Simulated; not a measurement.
# C7H11N: one molecule under many settings

How do the results and run time of C7H11N respond when the settings are drawn wide?

Computed with an electronic-structure code, Gaussian basis. Level: the settings change from run to run.

1 further run of the same task is left out (it didn't finish). Runs told in other sessions of the task aren't counted.

## 1. The geometry

The structure was relaxed beforehand with PBE0-D4 in a triple-zeta def2 set.

SMILES `N#CC1CCCCC1`, 19 atoms, charge 0, spin multiplicity 1.

Atoms are counted from 1 here; the program's logs count them from 0.

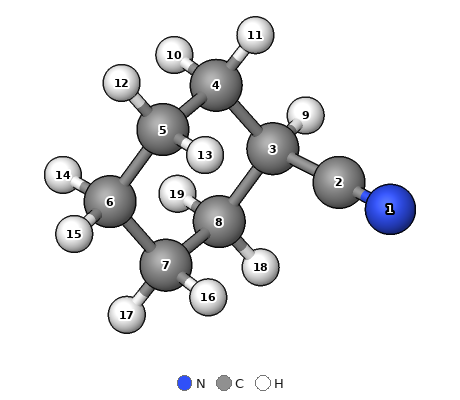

The structure; nitrogen blue, carbon grey, hydrogen white; atoms are numbered from 1 in the order of the file.

## 2. BLYP/def2-SVPD

Set apart from the defaults: coordinates scaled by 1.25, finite nuclei, D4 dispersion.

in.yaml reads:

```yaml
crystal:
  periodic: [false, false, false]
  atoms:
    - {symbol: N, position_ang: [-1.731425, 3.112233, 1.613066]}
    - {symbol: C, position_ang: [-1.126020, 1.808658, 1.650232]}
    - {symbol: C, position_ang: [-0.353638, 0.154944, 1.671190]}
    - {symbol: C, position_ang: [1.463933, 0.256236, 1.063929]}
    - {symbol: C, position_ang: [1.563440, 0.686752, -0.785408]}
    - {symbol: C, position_ang: [0.556803, -0.537749, -1.839529]}
    - {symbol: C, position_ang: [-1.252300, -0.634348, -1.254966]}
    - {symbol: C, position_ang: [-1.362878, -1.070020, 0.592537]}
    - {symbol: H, position_ang: [-0.372867, -0.266817, 2.973131]}
    - {symbol: H, position_ang: [2.035010, -0.968513, 1.285777]}
    - {symbol: H, position_ang: [2.154818, 1.164458, 1.814108]}
    - {symbol: H, position_ang: [2.870750, 0.697545, -1.183377]}
    - {symbol: H, position_ang: [1.086031, 1.956299, -0.978732]}
    - {symbol: H, position_ang: [1.126622, -1.782745, -1.753751]}
    - {symbol: H, position_ang: [0.607110, -0.176802, -3.156694]}
    - {symbol: H, position_ang: [-1.867559, 0.570517, -1.471304]}
    - {symbol: H, position_ang: [-1.941866, -1.560495, -1.985929]}
    - {symbol: H, position_ang: [-2.662645, -1.095724, 1.010752]}
    - {symbol: H, position_ang: [-0.845443, -2.319930, 0.805470]}
basis:
  gaussian: {orbitals: def2-SVPD, nuclear_model: gaussian}
hamiltonian: {xc: {name: BLYP}, dispersion: d4}
```

Started as:

```console
dft run in.yaml --threads 2 --pin off --events-out ev --progress --plain --max-ram 22528MiB --backend cpu
```

Standard output:

```text
Functional definition: BLYP
  name "BLYP"
  cite "Becke, Phys. Rev. A 38, 3098 (1988) doi:10.1103/PhysRevA.38.3098"
  cite "Lee, Yang & Parr, Phys. Rev. B 37, 785 (1988) doi:10.1103/PhysRevB.37.785"
  parameter beta = 0.0042
  parameter a = 0.04918
  parameter b = 0.132
  parameter c = 0.2533
  parameter d = 0.349
  exchange = b88_x(beta = beta)
  correlation = lyp_c(a = a, b = b, c = c, d = d)
2062 factors; their error is unknown
mean field evaluation 1: about -8890.1520 eV, gradient 6.4e1 eV
mean field evaluation 2: about -8809.1025 eV, gradient 1.7e2 eV
mean field evaluation 4: about -8900.4295 eV, gradient 1.5e1 eV
mean field evaluation 8: about -8900.9774 eV, gradient 7.6e0 eV
mean field evaluation 16: about -8900.9279 eV, gradient 6.4e-1 eV
mean field -8900.92891775 eV, -327.1031044609 hartree, gradient 7.3e-5 eV, S^2 0.000000; 0 other end points of the search recorded, 0 dependent functions left out
reference -8900.92946884 eV, -327.1031247130 hartree; 30, 30 occupied and 218, 218 virtual orbitals, 2062 factors
Total energy: -8901.86058902 eV, -327.1373427486 hartree
```

Run time: 4.8 s. Hardware: 2 threads of AMD EPYC 7R13, shared host; peak memory 0.42 GiB.

## 3. LC-wPBE/def2-SVP

Options: charge +1, multiplicity 2, density fitting with cc-pVTZ-jkfit, a point charge of 0.50 e beside it.

in.yaml reads:

```yaml
crystal:
  periodic: [false, false, false]
  atoms:
    - {symbol: N, position_ang: [-1.385140, 2.489786, 1.290453]}
    - {symbol: C, position_ang: [-0.900816, 1.446926, 1.320186]}
    - {symbol: C, position_ang: [-0.282911, 0.123955, 1.336952]}
    - {symbol: C, position_ang: [1.171146, 0.204989, 0.851143]}
    - {symbol: C, position_ang: [1.250752, 0.549402, -0.628326]}
    - {symbol: C, position_ang: [0.445443, -0.430199, -1.471623]}
    - {symbol: C, position_ang: [-1.001840, -0.507478, -1.003973]}
    - {symbol: C, position_ang: [-1.090302, -0.856016, 0.474029]}
    - {symbol: H, position_ang: [-0.298294, -0.213454, 2.378505]}
    - {symbol: H, position_ang: [1.628008, -0.774810, 1.028621]}
    - {symbol: H, position_ang: [1.723855, 0.931566, 1.451286]}
    - {symbol: H, position_ang: [2.296600, 0.558036, -0.946702]}
    - {symbol: H, position_ang: [0.868825, 1.565039, -0.782986]}
    - {symbol: H, position_ang: [0.901298, -1.426196, -1.403001]}
    - {symbol: H, position_ang: [0.485688, -0.141441, -2.525355]}
    - {symbol: H, position_ang: [-1.494047, 0.456414, -1.177043]}
    - {symbol: H, position_ang: [-1.553493, -1.248396, -1.588743]}
    - {symbol: H, position_ang: [-2.130116, -0.876579, 0.808601]}
    - {symbol: H, position_ang: [-0.676354, -1.855944, 0.644376]}
basis:
  gaussian: {orbitals: def2-SVP, fitting: {mean_field: cc-pVTZ-jkfit}, point_charges: [{charge: 0.50, position_ang: [4.928, 0.865, -0.306]}]}
total_charge: 1
magnetization: {spin_polarized: true, initial_magnetization: 1}
hamiltonian: {xc: {name: LC-wPBE}}
output: {forces: true}
```

Same command.

Standard output (excerpt; [...] marks lines left out):

```text
Functional definition: LC-wPBE
  name "LC-wPBE"
  cite "Vydrov & Scuseria, J. Chem. Phys. 125, 234109 (2006) doi:10.1063/1.2409292"
  cite "Heyd & Scuseria, J. Chem. Phys. 120, 7274 (2004) doi:10.1063/1.1668634"
  cite "Ernzerhof & Perdew, J. Chem. Phys. 109, 3313 (1998) doi:10.1063/1.476928"
  cite "Perdew, Burke & Ernzerhof, Phys. Rev. Lett. 77, 3865 (1996) doi:10.1103/PhysRevLett.77.3865"
  parent pbe
[...]
962 factors; integrals over basis functions are off by at most 1.8e-1 eV
962 factors; integrals over basis functions are off by at most 5.6e-7 eV
[...]
mean field -8903.79902693 eV, -327.2085790278 hartree, gradient 1.7e-7 eV, S^2 0.763117; 6 other end points of the search recorded, 0 dependent functions left out
[...]
reference -8903.79902693 eV, -327.2085790281 hartree; 30, 29 occupied and 137, 138 virtual orbitals, 962 factors
[...]
Atom 9 at     1.628008    -0.774810     1.028621 Å, force     0.053348    -0.185417     0.046869 eV/Å
Atom 10 at     1.723855     0.931566     1.451286 Å, force     0.099501     0.532051     0.125451 eV/Å
Atom 11 at     2.296600     0.558036    -0.946702 Å, force     0.092682    -0.040668    -0.312475 eV/Å
Atom 12 at     0.868825     1.565039    -0.782986 Å, force     0.043847     0.294305     0.052771 eV/Å
Atom 13 at     0.901298    -1.426196    -1.403001 Å, force    -0.026348    -0.220210    -0.163594 eV/Å
Atom 14 at     0.485688    -0.141441    -2.525355 Å, force     0.295774     0.327325    -0.387395 eV/Å
Atom 15 at    -1.494047     0.456414    -1.177043 Å, force    -0.114220     0.192169    -0.008038 eV/Å
Atom 16 at    -1.553493    -1.248396    -1.588743 Å, force    -0.258578    -0.900950     0.095721 eV/Å
Atom 17 at    -2.130116    -0.876579     0.808601 Å, force    -0.165484     0.049517     0.280996 eV/Å
Atom 18 at    -0.676354    -1.855944     0.644376 Å, force     0.049783    -0.153101     0.149813 eV/Å
Dipole moment:     0.005011    -0.746729     0.003528 e Å
```

Run time: 44 s. Hardware: 2 threads of AMD EPYC 7R13, shared host; peak memory 0.74 GiB.

Largest force 3.821 eV/Å, ⟨S²⟩ 0.763.

## 4. MP2/6-31++G**

Set apart from the defaults: charge -1, multiplicity 2, density fitting with def2-universal-jkfit.

in.yaml: that of step 3 with these lines changed.

```diff
@@ -23,6 +23,6 @@
 basis:
-  gaussian: {orbitals: def2-SVP, fitting: {mean_field: cc-pVTZ-jkfit}, point_charges: [{charge: 0.50, position_ang: [4.928, 0.865, -0.306]}]}
-total_charge: 1
+  gaussian: {orbitals: "6-31++G**", fitting: {mean_field: def2-universal-jkfit}}
+total_charge: -1
 magnetization: {spin_polarized: true, initial_magnetization: 1}
-hamiltonian: {xc: {name: LC-wPBE}}
-output: {forces: true}
+hamiltonian: {xc: {name: HF}}
+correlation: {method: mp2}
```

Same command.

Standard output (excerpt; [...] marks lines left out):

```text
Functional definition: HF
  name "HF"
  cite "Fock, Z. Phys. 61, 126 (1930) doi:10.1007/BF01340294"
  parent pbe
[...]
800 factors; integrals over basis functions are off by at most 2.0e-1 eV
[...]
mean field -8869.00541762 eV, -325.9299374697 hartree, gradient 2.5e-6 eV, S^2 0.750199; 13 other end points of the search recorded, 0 dependent functions left out
8 core orbitals not correlated: weight in the atoms' cores, before any rotation towards them, 1.000 or more for the frozen orbitals, at most 0.000 for the correlated occupied ones
reference -8869.00541762 eV, -325.9299374697 hartree; 23, 22 occupied and 187, 188 virtual orbitals, 800 factors
second order -31.35451447 eV of doubles, -0.00000000 eV of singles
Total energy: -8900.35993209 eV, -327.0821946236 hartree
```

Wall time 35 s (2 threads of AMD EPYC 7R13, shared host); peak memory 0.65 GiB.

⟨S²⟩ 0.750.

## 5. BHLYP/def2-TZVP

Options: coordinates scaled by 0.96, D3(BJ) dispersion, high accuracy, the search for lower states set to off.

in.yaml reads:

```yaml
crystal:
  periodic: [false, false, false]
  atoms:
    - {symbol: N, position_ang: [-1.329735, 2.390195, 1.238835]}
    - {symbol: C, position_ang: [-0.864783, 1.389049, 1.267378]}
    - {symbol: C, position_ang: [-0.271594, 0.118997, 1.283474]}
    - {symbol: C, position_ang: [1.124300, 0.196789, 0.817097]}
    - {symbol: C, position_ang: [1.200722, 0.527425, -0.603193]}
    - {symbol: C, position_ang: [0.427625, -0.412991, -1.412758]}
    - {symbol: C, position_ang: [-0.961766, -0.487179, -0.963814]}
    - {symbol: C, position_ang: [-1.046690, -0.821776, 0.455068]}
    - {symbol: H, position_ang: [-0.286362, -0.204916, 2.283365]}
    - {symbol: H, position_ang: [1.562888, -0.743818, 0.987476]}
    - {symbol: H, position_ang: [1.654900, 0.894303, 1.393235]}
    - {symbol: H, position_ang: [2.204736, 0.535714, -0.908834]}
    - {symbol: H, position_ang: [0.834072, 1.502438, -0.751666]}
    - {symbol: H, position_ang: [0.865246, -1.369148, -1.346881]}
    - {symbol: H, position_ang: [0.466261, -0.135784, -2.424341]}
    - {symbol: H, position_ang: [-1.434285, 0.438157, -1.129961]}
    - {symbol: H, position_ang: [-1.491353, -1.198460, -1.525194]}
    - {symbol: H, position_ang: [-2.044911, -0.841516, 0.776257]}
    - {symbol: H, position_ang: [-0.649300, -1.781706, 0.618601]}
basis:
  gaussian: {orbitals: def2-TZVP}
hamiltonian: {xc: {name: BHLYP}, dispersion: d3bj}
accuracy: high
scf: {lower_state_search: off}
```

Started as:

```console
dft run in.yaml --threads 2 --pin off --events-out ev --progress --plain --max-ram 22528MiB --backend cuda --devices 0, --max-vram 18GiB
```

Standard output (excerpt; [...] marks lines left out):

```text
Functional definition: BHLYP
  name "BHLYP"
  cite "Becke, J. Chem. Phys. 98, 1372 (1993) doi:10.1063/1.464304"
  cite "Becke, Phys. Rev. A 38, 3098 (1988) doi:10.1103/PhysRevA.38.3098"
  cite "Lee, Yang & Parr, Phys. Rev. B 37, 785 (1988) doi:10.1103/PhysRevB.37.785"
[...]
5841 factors; integrals over basis functions are off by at most 6.7e-9 eV
[...]
mean field -8925.37531692 eV, -328.0014930603 hartree, gradient 3.0e-8 eV, S^2 0.000000; 0 other end points of the search recorded, 0 dependent functions left out
reference -8925.37535099 eV, -328.0014943122 hartree; 30, 30 occupied and 284, 284 virtual orbitals, 5841 factors
Total energy: -8926.07776488 eV, -328.0273075463 hartree
Checks for a lower state left out: stability, starts, cluster_reference, orbital_swaps, neighbouring_geometries, increment
```

It took 8 s on 1 × H100 (card shared with other runs) with 2 threads of AMD EPYC 7R13, shared host; peak host memory 1.4 GiB.

## 6. RPBE/aug-pcseg-2

Options: multiplicity 3, atoms shaken by 0.03 Å, D4 dispersion.

in.yaml reads:

```yaml
crystal:
  periodic: [false, false, false]
  atoms:
    - {symbol: N, position_ang: [-1.402477, 2.474111, 1.355204]}
    - {symbol: C, position_ang: [-0.926384, 1.500467, 1.345852]}
    - {symbol: C, position_ang: [-0.265875, 0.091165, 1.353524]}
    - {symbol: C, position_ang: [1.188298, 0.164326, 0.818516]}
    - {symbol: C, position_ang: [1.224573, 0.540184, -0.618672]}
    - {symbol: C, position_ang: [0.424200, -0.454545, -1.466800]}
    - {symbol: C, position_ang: [-0.981516, -0.489715, -0.994675]}
    - {symbol: C, position_ang: [-1.099951, -0.885879, 0.538831]}
    - {symbol: H, position_ang: [-0.283619, -0.194472, 2.405990]}
    - {symbol: H, position_ang: [1.638177, -0.817410, 1.057732]}
    - {symbol: H, position_ang: [1.724376, 0.938133, 1.405256]}
    - {symbol: H, position_ang: [2.274512, 0.544849, -0.903139]}
    - {symbol: H, position_ang: [0.866261, 1.534196, -0.760208]}
    - {symbol: H, position_ang: [0.908623, -1.437278, -1.454427]}
    - {symbol: H, position_ang: [0.465490, -0.114388, -2.557778]}
    - {symbol: H, position_ang: [-1.500121, 0.405291, -1.213055]}
    - {symbol: H, position_ang: [-1.517337, -1.220100, -1.586928]}
    - {symbol: H, position_ang: [-2.154107, -0.836338, 0.812812]}
    - {symbol: H, position_ang: [-0.726003, -1.835633, 0.572460]}
basis:
  gaussian: {orbitals: aug-pcseg-2}
magnetization: {spin_polarized: true, initial_magnetization: 2}
hamiltonian: {xc: {name: RPBE}, dispersion: d4}
```

Launched as before.

Standard output (excerpt; [...] marks lines left out):

```text
Functional definition: RPBE
  name "RPBE"
  cite "Hammer, Hansen & Nørskov, Phys. Rev. B 59, 7413 (1999) doi:10.1103/PhysRevB.59.7413"
  cite "Perdew, Burke & Ernzerhof, Phys. Rev. Lett. 77, 3865 (1996) doi:10.1103/PhysRevLett.77.3865"
[...]
2275 factors; their error is unknown
[...]
mean field -8924.52399188 eV, -327.9702074420 hartree, gradient 6.5e-6 eV, S^2 2.001565; 10 other end points of the search recorded, 0 dependent functions left out
reference -8924.52405521 eV, -327.9702097693 hartree; 31, 29 occupied and 590, 592 virtual orbitals, 2275 factors
Total energy: -8926.31939371 eV, -328.0361872422 hartree
```

It took 23 s on 1 × H100 (card shared with other runs) with 2 threads of AMD EPYC 7R13, shared host; peak host memory 1.9 GiB.

⟨S²⟩ 2.002.

[end of part 1 of 2]
